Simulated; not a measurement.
# Effective band structure of Li₃Ga₂

Li₃Ga₂, trigonal, space group R3̄m (No. 166), with a = 4.367 Å and c = 13.896 Å. Its primitive cell is 5 times as large as that of a simpler lattice with one atom a cell, if the elements that take turns on its sites are counted as one. Each dot is a state; its area is the share of a small-cell state that it holds at that k. Taken from an LDA calculation by the program (a plane-wave cutoff of 420 eV and 10 × 10 × 10 k-points). Zero is the Fermi level. Labels are those of the small cell's zone, taken as ideal and cubic; the true cell departs from that a little, so points that a cubic lattice makes alike can differ here.

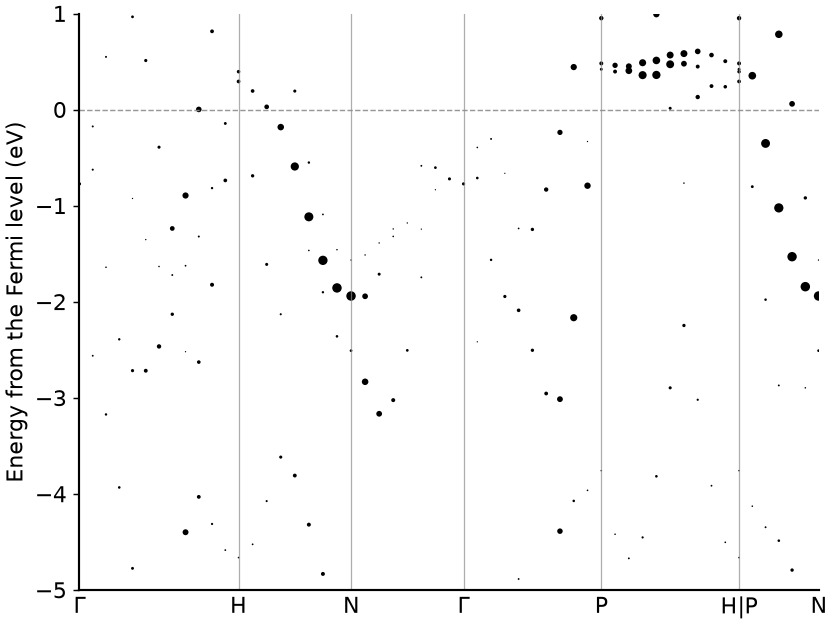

Levels that hold at least 0.8 of a state, those at one energy counted together, carry 40 % of the filled weight down to −5.0 eV, fragments under one half 54 %. Levels that share a state thus hold most of the filled weight in this range. Deeper bands aren't counted, and may be mixed less or more.

Spin–orbit coupling is left out.

Run time: 5.4 s on 4 threads of Intel Xeon 6975P-C (Granite Rapids), shared host (SCF, states at listed k-points, bands and DOS, LDA, Li3Ga2, 5 atoms, k-mesh 10×10×10, cutoff 420 eV, dense mesh 14×14×14).
